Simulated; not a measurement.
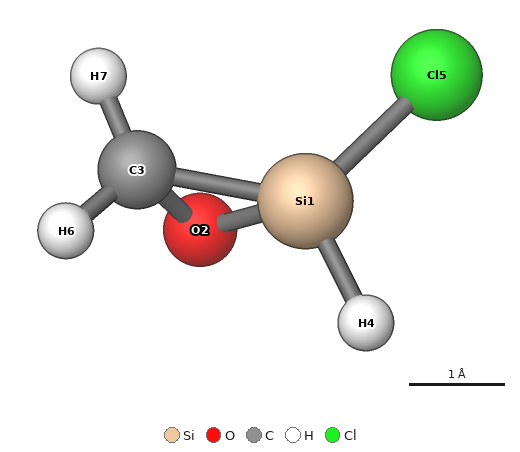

Fig. 1: The structure as given in the input (ball-and-stick view, seen at a tilt; atoms are numbered from 1 in the order of the input). Bond lengths as drawn: Cl–Si 2.08 Å, C–H 1.09 Å, C–O 1.48 Å, C–Si 1.80 Å, H–Si 1.48 Å and O–Si 1.67 Å.

# Geometry relaxation, with input and output: CH3ClOSi

CH3ClOSi, computed with RKS PBE0-D4/def2-TZVP.

Figures and captions count atoms from 1; the log counts them from 0 in places.

Output
```
Functional definition: PBE0
  name "PBE0"
  cite "Adamo & Barone, J. Chem. Phys. 110, 6158 (1999) doi:10.1063/1.478522"
  cite "Perdew, Burke & Ernzerhof, Phys. Rev. Lett. 77, 3865 (1996) doi:10.1103/PhysRevLett.77.3865"
  parent pbe
  parameter a = 0.25
  parameter kappa = 0.804
  parameter beta = 0.06672455060314922
  exchange = (1 - a)*pbe_x(kappa = kappa, mu = beta*pi^2/3) + a*exact_x
  correlation = pbe_c(beta = beta)
999 factors; their error is unknown
mean field evaluation 1: about -23518.6324 eV, gradient 5.4e1 eV
mean field evaluation 2: about -23496.5296 eV, gradient 1.1e2 eV
mean field evaluation 4: about -23524.5622 eV, gradient 8.6e0 eV
mean field evaluation 8: about -23524.7804 eV, gradient 3.2e-1 eV
mean field evaluation 16: about -23524.7805 eV, gradient 2.1e-5 eV
mean field -23524.78051143 eV, -864.5197381262 hartree, gradient 2.1e-5 eV, S^2 0.000000; 0 other end points of the search recorded, 0 dependent functions left out
the calculation of the forces begins
reference -23524.78053931 eV, -864.5197391507 hartree; 24, 24 occupied and 130, 130 virtual orbitals, 999 factors
relax step   1: F+E_penalty+E_count = -23524.90684728 eV  Δ(F+E_penalty+E_count) = +0.000e0 eV  max|allowed force component| = 1.867e0 eV/Å  Δτ_max = 0.0000 Å  (27 SCF iters, accepted)
these checks for a lower state are left out or cut short: starts, cluster_reference, orbital_swaps, neighbouring_geometries, increment
999 factors; their error is unknown
mean field -23524.99787031 eV, -864.5277259176 hartree, gradient 2.4e-5 eV, S^2 0.000000; 0 other end points of the search recorded, 0 dependent functions left out
the calculation of the forces begins
reference -23524.99789833 eV, -864.5277269473 hartree; 24, 24 occupied and 130, 130 virtual orbitals, 999 factors
relax step   2: F+E_penalty+E_count = -23525.12330364 eV  Δ(F+E_penalty+E_count) = -2.165e-1 eV  max|allowed force component| = 7.743e-1 eV/Å  Δτ_max = 0.1892 Å  (36 SCF iters, accepted)
these checks for a lower state are left out or cut short: starts, cluster_reference, orbital_swaps, neighbouring_geometries, increment
999 factors; their error is unknown
mean field evaluation 32: about -23525.0322 eV, gradient 2.4e-5 eV
mean field -23525.03216063 eV, -864.5289860638 hartree, gradient 2.4e-5 eV, S^2 0.000000; 0 other end points of the search recorded, 0 dependent functions left out
the calculation of the forces begins
reference -23525.03218851 eV, -864.5289870881 hartree; 24, 24 occupied and 130, 130 virtual orbitals, 999 factors
relax step   3: F+E_penalty+E_count = -23525.15805782 eV  Δ(F+E_penalty+E_count) = -3.475e-2 eV  max|allowed force component| = 6.491e-1 eV/Å  Δτ_max = 0.0373 Å  (30 SCF iters, accepted)
these checks for a lower state are left out or cut short: starts, cluster_reference, orbital_swaps, neighbouring_geometries, increment
999 factors; their error is unknown
mean field -23525.04629293 eV, -864.5295054162 hartree, gradient 2.4e-5 eV, S^2 0.000000; 0 other end points of the search recorded, 0 dependent functions left out
the calculation of the forces begins
reference -23525.04632066 eV, -864.5295064351 hartree; 24, 24 occupied and 130, 130 virtual orbitals, 999 factors
relax step   4: F+E_penalty+E_count = -23525.17258621 eV  Δ(F+E_penalty+E_count) = -1.453e-2 eV  max|allowed force component| = 3.734e-1 eV/Å  Δτ_max = 0.0268 Å  (31 SCF iters, accepted)
these checks for a lower state are left out or cut short: starts, cluster_reference, orbital_swaps, neighbouring_geometries, increment
999 factors; their error is unknown
mean field -23525.04619607 eV, -864.5295018565 hartree, gradient 2.3e-5 eV, S^2 0.000000; 0 other end points of the search recorded, 0 dependent functions left out
the calculation of the forces begins
reference -23525.04622375 eV, -864.5295028737 hartree; 24, 24 occupied and 130, 130 virtual orbitals, 999 factors
relax step   5: F+E_penalty+E_count = -23525.17250360 eV  Δ(F+E_penalty+E_count) = +8.261e-5 eV  max|allowed force component| = 2.998e-1 eV/Å  Δτ_max = 0.0152 Å  (31 SCF iters, rejected (line search))
these checks for a lower state are left out or cut short: starts, cluster_reference, orbital_swaps, neighbouring_geometries, increment
999 factors; their error is unknown
mean field -23525.04919586 eV, -864.5296120967 hartree, gradient 2.3e-5 eV, S^2 0.000000; 0 other end points of the search recorded, 0 dependent functions left out
the calculation of the forces begins
reference -23525.04922352 eV, -864.5296131134 hartree; 24, 24 occupied and 130, 130 virtual orbitals, 999 factors
relax step   6: F+E_penalty+E_count = -23525.17551063 eV  Δ(F+E_penalty+E_count) = -2.924e-3 eV  max|allowed force component| = 6.804e-2 eV/Å  Δτ_max = 0.0075 Å  (31 SCF iters, accepted)
these checks for a lower state are left out or cut short: starts, cluster_reference, orbital_swaps, neighbouring_geometries, increment
999 factors; their error is unknown
mean field -23525.04939539 eV, -864.5296194296 hartree, gradient 2.2e-5 eV, S^2 0.000000; 0 other end points of the search recorded, 0 dependent functions left out
the calculation of the forces begins
reference -23525.04942305 eV, -864.5296204458 hartree; 24, 24 occupied and 130, 130 virtual orbitals, 999 factors
relax step   7: F+E_penalty+E_count = -23525.17571363 eV  Δ(F+E_penalty+E_count) = -2.030e-4 eV  max|allowed force component| = 1.160e-2 eV/Å  Δτ_max = 0.0032 Å  (33 SCF iters, accepted)
these checks for a lower state are left out or cut short: starts, cluster_reference, orbital_swaps, neighbouring_geometries, increment
999 factors; their error is unknown
mean field evaluation 64: about -23525.0494 eV, gradient 9.1e-5 eV
mean field -23525.04941429 eV, -864.5296201241 hartree, gradient 2.2e-5 eV, S^2 0.000000; 0 other end points of the search recorded, 0 dependent functions left out
the calculation of the forces begins
reference -23525.04944195 eV, -864.5296211403 hartree; 24, 24 occupied and 130, 130 virtual orbitals, 999 factors
relax step   8: F+E_penalty+E_count = -23525.17572429 eV  Δ(F+E_penalty+E_count) = -1.066e-5 eV  max|allowed force component| = 4.147e-3 eV/Å  Δτ_max = 0.0022 Å  (32 SCF iters, accepted)
```

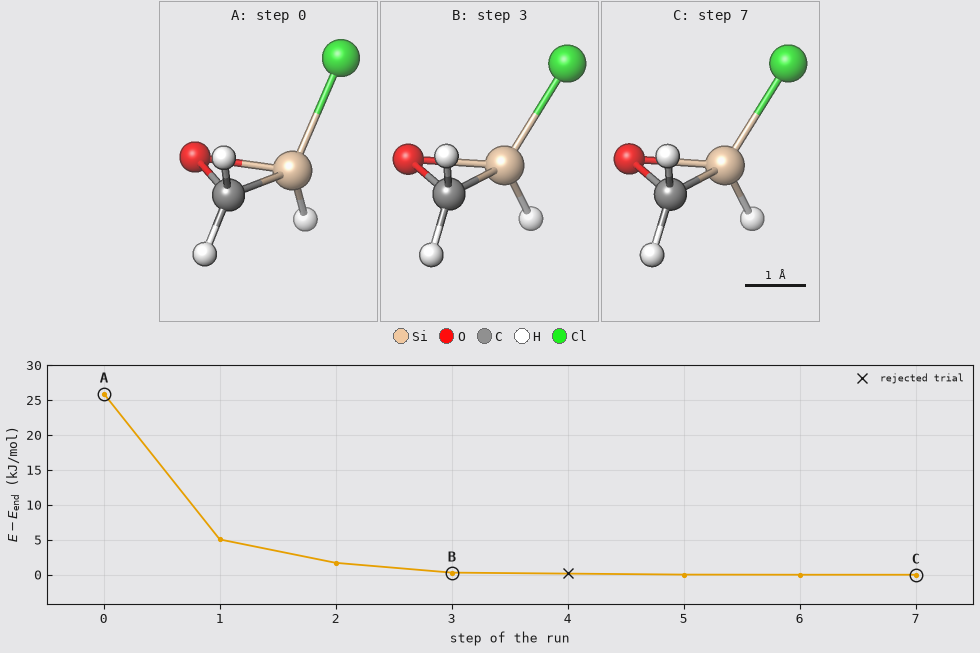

Fig. 2: Frames of the relaxation (ball-and-stick view, seen at a tilt) above the curves, on which the letters mark them (the first geometry is step 0 here and step 1 in the log).

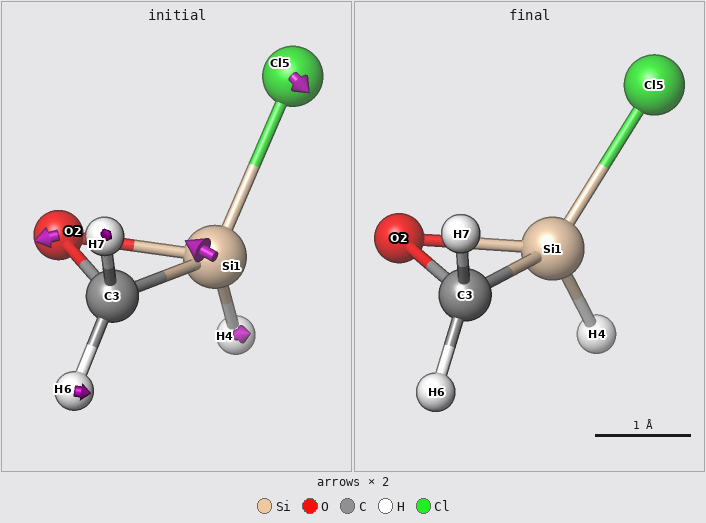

Fig. 3: Before (left) and after (right) the relaxation, at one scale (ball-and-stick view, seen at a tilt). The pink arrows give the displacements, magnified 2 times. Si1 moves most after the best rigid fit: 0.20 Å. Largest moves by element: Si 0.20 Å, Cl 0.14 Å, O 0.14 Å, H 0.10 Å, C 0.02 Å. Distances before and after: Si1–Cl5 2.081 → 2.030 Å, Si1–O2 1.670 → 1.643 Å, O2–C3 1.480 → 1.493 Å, Si1–C3 1.803 → 1.794 Å. Among the angles that change: O2–Si1–Cl5 105.9° → 117.9°, O2–Si1–H4 108.0° → 118.2°, H6–C3–H7 111.4° → 113.8°. Over 7 geometry steps the energy falls by 25.9 kJ/mol. Largest force component: 1.9 eV/Å at the start, 0.0041 eV/Å at the end. The line search rejected the trial step at point 4 (counted from 0) and went back. (Atoms are counted from 1 in the order of the input.)

```
999 factors; their error is unknown
mean field -23525.04941429 eV, -864.5296201241 hartree, gradient 2.2e-5 eV, S^2 0.000000; 1 other end points of the search recorded, 0 dependent functions left out
the calculation of the forces begins
reference -23525.04944195 eV, -864.5296211403 hartree; 24, 24 occupied and 130, 130 virtual orbitals, 999 factors
Total energy: -23525.17575194 eV, -864.5342629470 hartree
Atom 0 at    -0.804581     0.301182    -0.466789 Å, force    -0.004147     0.000714    -0.000604 eV/Å
Atom 1 at    -1.111482    -0.347826    -1.944633 Å, force     0.002769     0.002480     0.001071 eV/Å
Atom 2 at     0.153290    -0.908611    -1.382341 Å, force    -0.002267    -0.002605    -0.001261 eV/Å
Atom 3 at    -0.520142     1.742225    -0.385203 Å, force     0.000006    -0.000905     0.000548 eV/Å
Atom 4 at    -2.016773    -0.225724     1.073434 Å, force     0.003013    -0.000498    -0.001835 eV/Å
Atom 5 at     1.025973    -0.648182    -1.976772 Å, force     0.000038     0.000196    -0.000536 eV/Å
Atom 6 at     0.072397    -1.970972    -1.163529 Å, force     0.000589     0.000619     0.002616 eV/Å
Dipole moment:     0.302902     0.102079     0.161691 e Å
```

Trajectory as extended XYZ (Å, eV, eV/Å), 8 frames, from step=1 to step=8
```
7
Properties=species:S:1:pos:R:3:forces:R:3 step=1 energy=-23524.90685
Si   -0.6507    0.3046   -0.3349   -1.8666  -0.1402  -0.6091
O    -1.1185   -0.3226   -1.8105    0.8438  -0.1227   0.2416
C     0.1702   -0.9117   -1.3831   -0.2171  -0.2185  -0.4482
H    -0.5589    1.7735   -0.4707    0.3458  -0.0758   0.4827
Cl   -2.1375   -0.2424    1.0143    0.9077   0.2801  -0.0831
H     0.9927   -0.6737   -2.0601    0.0162   0.1520   0.1773
H     0.1014   -1.9856   -1.2008   -0.0297   0.1252   0.2389
7
Properties=species:S:1:pos:R:3:forces:R:3 step=2 energy=-23525.12330
Si   -0.8066    0.3051   -0.4422   -0.1353  -0.2557  -0.5783
O    -1.0921   -0.3251   -1.9702   -0.0019   0.1458   0.7743
C     0.1387   -0.9120   -1.3948    0.3042   0.2344   0.0667
H    -0.5202    1.7717   -0.4292   -0.1444  -0.4206   0.1729
Cl   -2.0306   -0.2599    1.1244    0.4056   0.2538  -0.5765
H     1.0447   -0.6613   -1.9641   -0.3047  -0.0198   0.1841
H     0.0649   -1.9764   -1.1697   -0.1235   0.0620  -0.0432
7
Properties=species:S:1:pos:R:3:forces:R:3 step=3 energy=-23525.15806
Si   -0.7985    0.3032   -0.4436   -0.0707  -0.2099  -0.6491
O    -1.0992   -0.3374   -1.9559    0.0021   0.1879   0.5558
C     0.1428   -0.9114   -1.3925    0.1972   0.1060   0.0912
H    -0.5286    1.7595   -0.4087   -0.0401  -0.2037   0.0963
Cl   -2.0216   -0.2395    1.0945    0.1296   0.0809  -0.1669
H     1.0366   -0.6567   -1.9687   -0.1577  -0.0036   0.0827
H     0.0672   -1.9756   -1.1709   -0.0603   0.0424  -0.0099
7
Properties=species:S:1:pos:R:3:forces:R:3 step=4 energy=-23525.17259
Si   -0.8018    0.3014   -0.4568    0.0636  -0.0992  -0.3734
O    -1.1061   -0.3483   -1.9461   -0.0854   0.1371   0.1462
C     0.1470   -0.9086   -1.3886    0.1224  -0.0283   0.1179
H    -0.5251    1.7437   -0.3894    0.0097   0.0110   0.0166
Cl   -2.0137   -0.2256    1.0730   -0.0843  -0.0376   0.1076
H     1.0281   -0.6494   -1.9724   -0.0180   0.0063  -0.0114
H     0.0703   -1.9712   -1.1656   -0.0080   0.0108  -0.0035
7
Properties=species:S:1:pos:R:3:forces:R:3 step=5 energy=-23525.17250 accepted=F
Si   -0.8005    0.2952   -0.4575   -0.0034   0.1228  -0.2998
O    -1.1118   -0.3375   -1.9489    0.1253  -0.0711   0.2315
C     0.1533   -0.9072   -1.3868   -0.0865   0.0317   0.0226
H    -0.5221    1.7405   -0.3889    0.0030  -0.0457   0.0419
Cl   -2.0195   -0.2289    1.0717   -0.0313  -0.0371   0.0682
H     1.0248   -0.6539   -1.9835    0.0362   0.0260  -0.0011
H     0.0745   -1.9661   -1.1519   -0.0433  -0.0266  -0.0633
7
Properties=species:S:1:pos:R:3:forces:R:3 step=6 energy=-23525.17551
Si   -0.8037    0.3002   -0.4640    0.0166   0.0174  -0.0680
O    -1.1094   -0.3455   -1.9448   -0.0243   0.0098   0.0044
C     0.1520   -0.9079   -1.3845    0.0173  -0.0291   0.0451
H    -0.5226    1.7420   -0.3880    0.0036   0.0017   0.0128
Cl   -2.0152   -0.2270    1.0738   -0.0199  -0.0121   0.0274
H     1.0272   -0.6498   -1.9755    0.0068   0.0096  -0.0141
H     0.0703   -1.9699   -1.1629   -0.0001   0.0028  -0.0076
7
Properties=species:S:1:pos:R:3:forces:R:3 step=7 energy=-23525.17571
Si   -0.8049    0.3011   -0.4668    0.0066   0.0116  -0.0045
O    -1.1106   -0.3463   -1.9454   -0.0015  -0.0036  -0.0046
C     0.1534   -0.9081   -1.3826   -0.0070  -0.0116   0.0080
H    -0.5214    1.7423   -0.3860    0.0002   0.0009   0.0038
Cl   -2.0152   -0.2271    1.0738   -0.0033  -0.0025   0.0027
H     1.0269   -0.6497   -1.9764    0.0020   0.0048  -0.0038
H     0.0706   -1.9701   -1.1625    0.0032   0.0005  -0.0016
7
Properties=species:S:1:pos:R:3:forces:R:3 step=8 energy=-23525.17572
Si   -0.8046    0.3012   -0.4668   -0.0041   0.0007  -0.0006
O    -1.1115   -0.3478   -1.9446    0.0028   0.0025   0.0011
C     0.1533   -0.9086   -1.3823   -0.0023  -0.0026  -0.0013
H    -0.5201    1.7422   -0.3852    0.0000  -0.0009   0.0005
Cl   -2.0168   -0.2257    1.0734    0.0030  -0.0005  -0.0018
H     1.0260   -0.6482   -1.9768    0.0000   0.0002  -0.0005
H     0.0724   -1.9710   -1.1635    0.0006   0.0006   0.0026
```

This output came from the following input.

The input
```yaml
crystal:
  periodic: [false, false, false]
  atoms:
    - {symbol: Si, position_ang: [-0.650732, 0.304608, -0.334895]}
    - {symbol: O, position_ang: [-1.118489, -0.322645, -1.810523]}
    - {symbol: C, position_ang: [0.170164, -0.911685, -1.383132]}
    - {symbol: H, position_ang: [-0.558907, 1.773457, -0.470653]}
    - {symbol: Cl, position_ang: [-2.137477, -0.242354, 1.014298]}
    - {symbol: H, position_ang: [0.992715, -0.673652, -2.060103]}
    - {symbol: H, position_ang: [0.101408, -1.985636, -1.200824]}
basis:
  gaussian: {orbitals: def2-TZVP}
hamiltonian: {xc: pbe0, dispersion: d4}
relax: {f_tol: 0.005, max_steps: 200}
```

Run as:
```bash
dft run in.yaml --threads 8 --pin off --events-out ev --progress --plain --max-ram 19148MiB
```

Summary

```json
{"quantity": "outcome", "value": "converged"}
{"quantity": "total energy", "value": "−23525.1758 eV"}
{"quantity": "mean-field energy", "value": "−23525.0494 eV"}
{"quantity": "dispersion energy", "value": "−0.1263 eV"}
{"quantity": "SCF solution under orbital rotations", "value": "stable"}
{"quantity": "largest force (length of the vector) at the end", "value": "0.004 eV/Å"}
{"quantity": "dipole moment", "value": "1.72 D"}
{"quantity": "hardware", "value": "8 threads of Arm Neoverse V1, 23 GiB of memory available, shared host"}
{"quantity": "wall time", "value": "9 s (CPU time 61 s)"}
{"quantity": "peak memory", "value": "0.53 GiB"}
```
